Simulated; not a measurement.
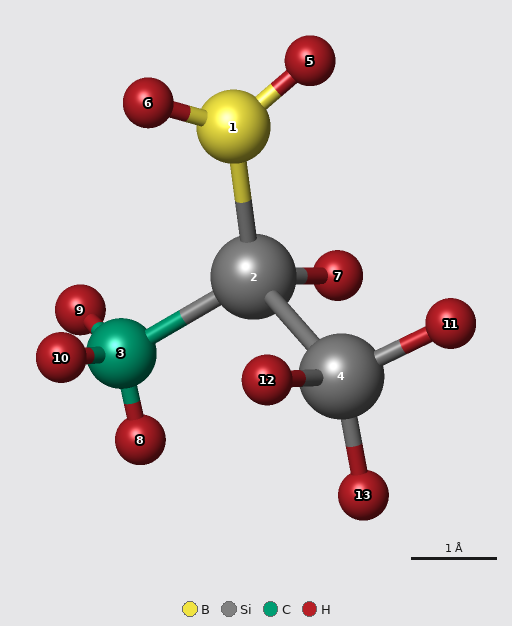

Fig. 1: The starting structure (ball-and-stick view, seen at a tilt; atoms are numbered from 1 in the order of the input).

# Run report: CH$_{9}$BSi$_{2}$, molecular dynamics (part 1 of 2)

CH$_{9}$BSi$_{2}$, SMILES B[SiH](C)[SiH3], computed with RKS PBE/def2-SVP.

The geometry comes from this level: PBE0-D4/def2-TZVP. Figures and captions count atoms from 1; the log counts them from 0 in places.

**Input**
```yaml
crystal:
  periodic: [false, false, false]
  atoms:
    - {symbol: B, position_ang: [1.589065, 1.109341, -0.655910]}
    - {symbol: Si, position_ang: [0.000558, 0.550704, 0.397011]}
    - {symbol: C, position_ang: [0.278822, -0.734726, 1.742818]}
    - {symbol: Si, position_ang: [-1.324475, -0.383909, -1.317761]}
    - {symbol: H, position_ang: [1.582748, 2.130895, -1.278353]}
    - {symbol: H, position_ang: [2.535604, 0.387891, -0.787957]}
    - {symbol: H, position_ang: [-0.788631, 1.700827, 0.928747]}
    - {symbol: H, position_ang: [-0.669265, -1.085279, 2.155532]}
    - {symbol: H, position_ang: [0.870000, -0.315360, 2.560107]}
    - {symbol: H, position_ang: [0.818563, -1.595741, 1.342548]}
    - {symbol: H, position_ang: [-1.655109, 0.624363, -2.360234]}
    - {symbol: H, position_ang: [-0.621272, -1.521761, -1.972233]}
    - {symbol: H, position_ang: [-2.596210, -0.902046, -0.739516]}
basis:
  gaussian: {orbitals: def2-SVP}
hamiltonian: {xc: {name: PBE}}
md: {timestep: 1 fs, n_steps: 50, ensemble: nvt_langevin, temperature: 300, initial_velocities: maxwell_boltzmann, friction: 0.01, seed: 755}
```

Machine: 4 threads of Arm Neoverse V1, 23 GiB of memory available, shared host.

Launch command:
```bash
dft run in.yaml --threads 4 --pin off --events-out ev --progress --plain --max-ram 10444MiB
```

**Output**
```
Functional definition: PBE
  name "PBE"
  cite "Perdew, Burke & Ernzerhof, Phys. Rev. Lett. 77, 3865 (1996) doi:10.1103/PhysRevLett.77.3865"
  parent pbe
  parameter kappa = 0.804
  parameter beta = 0.06672455060314922
  exchange = pbe_x(kappa = kappa, mu = beta*pi^2/3)
  correlation = pbe_c(beta = beta)
1226 factors; their error is unknown
mean field evaluation 1: about -17588.8977 eV, gradient 5.3e1 eV
mean field evaluation 2: about -17580.2982 eV, gradient 7.2e1 eV
mean field evaluation 4: about -17596.4993 eV, gradient 3.4e0 eV
mean field evaluation 8: about -17596.4627 eV, gradient 1.8e-1 eV
mean field evaluation 16: about -17596.4628 eV, gradient 2.8e-5 eV
mean field -17596.46277095 eV, -646.6580795217 hartree, gradient 2.8e-5 eV, S^2 0.000000; 0 other end points of the search recorded, 0 dependent functions left out
the calculation of the forces begins
reference -17596.46281328 eV, -646.6580810773 hartree; 24, 24 occupied and 85, 85 virtual orbitals, 1226 factors
md step     0: t =     0.00 fs  T =   276.9 K  F+E_penalty+E_count = -17596.46277095 eV  E_kin = 0.465336 eV  (26 SCF iters)
these checks for a lower state are left out or cut short: starts, cluster_reference, orbital_swaps, neighbouring_geometries, increment
1226 factors; their error is unknown
mean field -17596.43225964 eV, -646.6569582515 hartree, gradient 1.9e-5 eV, S^2 0.000000; 0 other end points of the search recorded, 0 dependent functions left out
the calculation of the forces begins
reference -17596.43230209 eV, -646.6569598117 hartree; 24, 24 occupied and 85, 85 virtual orbitals, 1226 factors
md step     1: t =     1.00 fs  T =   255.0 K  F+E_penalty+E_count = -17596.43225964 eV  E_kin = 0.428535 eV  (28 SCF iters)
[... from here on the SCF iterations and repeated set-up lines of each step are left out, up to the last step ...]
md step     2: t =     2.00 fs  T =   257.0 K  F+E_penalty+E_count = -17596.38615999 eV  E_kin = 0.431914 eV  (28 SCF iters)
md step     3: t =     3.00 fs  T =   246.2 K  F+E_penalty+E_count = -17596.35549438 eV  E_kin = 0.413719 eV  (28 SCF iters)
md step     4: t =     4.00 fs  T =   222.4 K  F+E_penalty+E_count = -17596.32683704 eV  E_kin = 0.373784 eV  (28 SCF iters)
md step     5: t =     5.00 fs  T =   205.3 K  F+E_penalty+E_count = -17596.26520986 eV  E_kin = 0.345055 eV  (28 SCF iters)
md step     6: t =     6.00 fs  T =   178.0 K  F+E_penalty+E_count = -17596.19317622 eV  E_kin = 0.299096 eV  (28 SCF iters)
md step     7: t =     7.00 fs  T =   165.2 K  F+E_penalty+E_count = -17596.15852199 eV  E_kin = 0.277531 eV  (28 SCF iters)
md step     8: t =     8.00 fs  T =   167.9 K  F+E_penalty+E_count = -17596.18084136 eV  E_kin = 0.282074 eV  (27 SCF iters)
md step     9: t =     9.00 fs  T =   195.1 K  F+E_penalty+E_count = -17596.23491654 eV  E_kin = 0.327919 eV  (28 SCF iters)
md step    10: t =    10.00 fs  T =   222.5 K  F+E_penalty+E_count = -17596.27752585 eV  E_kin = 0.373834 eV  (29 SCF iters)
md step    11: t =    11.00 fs  T =   211.1 K  F+E_penalty+E_count = -17596.27885530 eV  E_kin = 0.354654 eV  (29 SCF iters)
md step    12: t =    12.00 fs  T =   185.7 K  F+E_penalty+E_count = -17596.24674934 eV  E_kin = 0.312106 eV  (29 SCF iters)
md step    13: t =    13.00 fs  T =   174.9 K  F+E_penalty+E_count = -17596.21989495 eV  E_kin = 0.293836 eV  (28 SCF iters)
md step    14: t =    14.00 fs  T =   182.7 K  F+E_penalty+E_count = -17596.22975372 eV  E_kin = 0.307029 eV  (29 SCF iters)
md step    15: t =    15.00 fs  T =   211.4 K  F+E_penalty+E_count = -17596.26135553 eV  E_kin = 0.355278 eV  (30 SCF iters)
md step    16: t =    16.00 fs  T =   225.5 K  F+E_penalty+E_count = -17596.26771464 eV  E_kin = 0.378923 eV  (29 SCF iters)
md step    17: t =    17.00 fs  T =   187.3 K  F+E_penalty+E_count = -17596.23457996 eV  E_kin = 0.314815 eV  (29 SCF iters)
md step    18: t =    18.00 fs  T =   167.4 K  F+E_penalty+E_count = -17596.18936571 eV  E_kin = 0.281343 eV  (28 SCF iters)
md step    19: t =    19.00 fs  T =   150.7 K  F+E_penalty+E_count = -17596.16595221 eV  E_kin = 0.253179 eV  (28 SCF iters)
md step    20: t =    20.00 fs  T =   169.2 K  F+E_penalty+E_count = -17596.18393607 eV  E_kin = 0.284359 eV  (29 SCF iters)
md step    21: t =    21.00 fs  T =   188.9 K  F+E_penalty+E_count = -17596.23104171 eV  E_kin = 0.317490 eV  (29 SCF iters)
md step    22: t =    22.00 fs  T =   225.0 K  F+E_penalty+E_count = -17596.26824376 eV  E_kin = 0.378025 eV  (30 SCF iters)
md step    23: t =    23.00 fs  T =   237.0 K  F+E_penalty+E_count = -17596.26152749 eV  E_kin = 0.398183 eV  (30 SCF iters)
md step    24: t =    24.00 fs  T =   221.2 K  F+E_penalty+E_count = -17596.23912733 eV  E_kin = 0.371748 eV  (29 SCF iters)
md step    25: t =    25.00 fs  T =   222.7 K  F+E_penalty+E_count = -17596.26237642 eV  E_kin = 0.374141 eV  (29 SCF iters)
md step    26: t =    26.00 fs  T =   243.0 K  F+E_penalty+E_count = -17596.32150697 eV  E_kin = 0.408346 eV  (30 SCF iters)
md step    27: t =    27.00 fs  T =   267.5 K  F+E_penalty+E_count = -17596.35601449 eV  E_kin = 0.449541 eV  (29 SCF iters)
md step    28: t =    28.00 fs  T =   273.9 K  F+E_penalty+E_count = -17596.33359484 eV  E_kin = 0.460322 eV  (28 SCF iters)
md step    29: t =    29.00 fs  T =   236.5 K  F+E_penalty+E_count = -17596.27333717 eV  E_kin = 0.397415 eV  (28 SCF iters)
md step    30: t =    30.00 fs  T =   224.7 K  F+E_penalty+E_count = -17596.22358625 eV  E_kin = 0.377641 eV  (28 SCF iters)
md step    31: t =    31.00 fs  T =   201.2 K  F+E_penalty+E_count = -17596.21636132 eV  E_kin = 0.338139 eV  (28 SCF iters)
md step    32: t =    32.00 fs  T =   223.4 K  F+E_penalty+E_count = -17596.23850907 eV  E_kin = 0.375431 eV  (28 SCF iters)
md step    33: t =    33.00 fs  T =   213.1 K  F+E_penalty+E_count = -17596.24394854 eV  E_kin = 0.358155 eV  (28 SCF iters)
md step    34: t =    34.00 fs  T =   214.4 K  F+E_penalty+E_count = -17596.22009749 eV  E_kin = 0.360191 eV  (29 SCF iters)
md step    35: t =    35.00 fs  T =   219.0 K  F+E_penalty+E_count = -17596.19383691 eV  E_kin = 0.367920 eV  (28 SCF iters)
md step    36: t =    36.00 fs  T =   225.0 K  F+E_penalty+E_count = -17596.18488369 eV  E_kin = 0.378074 eV  (28 SCF iters)
md step    37: t =    37.00 fs  T =   223.1 K  F+E_penalty+E_count = -17596.17835882 eV  E_kin = 0.374825 eV  (29 SCF iters)
md step    38: t =    38.00 fs  T =   214.1 K  F+E_penalty+E_count = -17596.16234761 eV  E_kin = 0.359708 eV  (29 SCF iters)
md step    39: t =    39.00 fs  T =   228.1 K  F+E_penalty+E_count = -17596.16029345 eV  E_kin = 0.383220 eV  (29 SCF iters)
md step    40: t =    40.00 fs  T =   226.0 K  F+E_penalty+E_count = -17596.17364125 eV  E_kin = 0.379685 eV  (30 SCF iters)
md step    41: t =    41.00 fs  T =   252.9 K  F+E_penalty+E_count = -17596.18581326 eV  E_kin = 0.425039 eV  (30 SCF iters)
md step    42: t =    42.00 fs  T =   259.9 K  F+E_penalty+E_count = -17596.19286242 eV  E_kin = 0.436705 eV  (30 SCF iters)
md step    43: t =    43.00 fs  T =   269.9 K  F+E_penalty+E_count = -17596.18832433 eV  E_kin = 0.453580 eV  (30 SCF iters)
md step    44: t =    44.00 fs  T =   269.0 K  F+E_penalty+E_count = -17596.15146012 eV  E_kin = 0.452106 eV  (28 SCF iters)
md step    45: t =    45.00 fs  T =   225.9 K  F+E_penalty+E_count = -17596.09333121 eV  E_kin = 0.379636 eV  (29 SCF iters)
md step    46: t =    46.00 fs  T =   215.1 K  F+E_penalty+E_count = -17596.08372481 eV  E_kin = 0.361459 eV  (28 SCF iters)
md step    47: t =    47.00 fs  T =   256.5 K  F+E_penalty+E_count = -17596.16798168 eV  E_kin = 0.431035 eV  (29 SCF iters)
md step    48: t =    48.00 fs  T =   315.8 K  F+E_penalty+E_count = -17596.27575894 eV  E_kin = 0.530646 eV  (29 SCF iters)
md step    49: t =    49.00 fs  T =   333.9 K  F+E_penalty+E_count = -17596.30522405 eV  E_kin = 0.561126 eV  (29 SCF iters)
these checks for a lower state are left out or cut short: starts, cluster_reference, orbital_swaps, neighbouring_geometries, increment
1226 factors; their error is unknown
mean field -17596.23947489 eV, -646.6498735428 hartree, gradient 2.1e-5 eV, S^2 0.000000; 0 other end points of the search recorded, 0 dependent functions left out
the calculation of the forces begins
reference -17596.23951697 eV, -646.6498750891 hartree; 24, 24 occupied and 85, 85 virtual orbitals, 1226 factors
1226 factors; their error is unknown
mean field evaluation 416: about -17596.2394 eV, gradient 1.9e-1 eV
mean field -17596.23947489 eV, -646.6498735428 hartree, gradient 2.0e-5 eV, S^2 0.000000; 1 other end points of the search recorded, 0 dependent functions left out
the calculation of the forces begins
reference -17596.23951697 eV, -646.6498750890 hartree; 24, 24 occupied and 85, 85 virtual orbitals, 1226 factors
md step    50: t =    50.00 fs  T =   281.7 K  F+E_penalty+E_count = -17596.23947489 eV  E_kin = 0.473388 eV  (28 SCF iters)
```

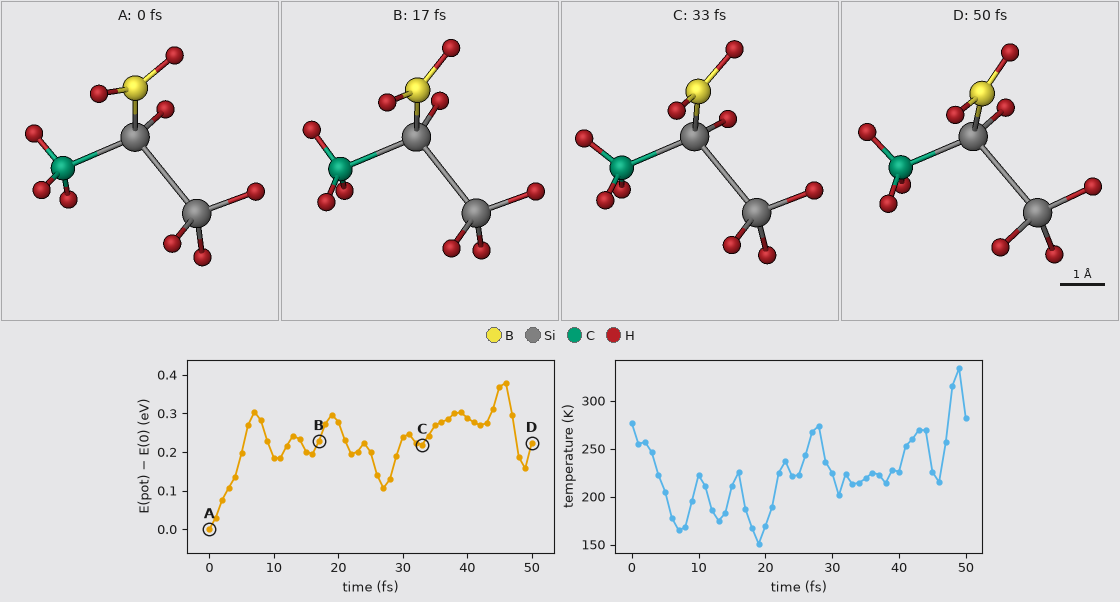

Fig. 2: Frames of the molecular dynamics (ball-and-stick, seen at a tilt) above the curves, on which the letters mark them. The trajectory kept here has 51 frames over 50 fs. The temperature starts at 277 K, ranges from 151 to 334 K and averages 244 K over the second half. The potential energy ends 0.223 eV above its first value. After an unweighted best fit of the last frame on the first, the root-mean-square displacement is 0.29 Å, and H6 has moved furthest (0.50 Å).

Time and hardware: the run behind this (13 atoms in its input) took 55 s of wall time on 4 threads of Arm Neoverse V1. The machine was shared with other jobs. The program was a development build.
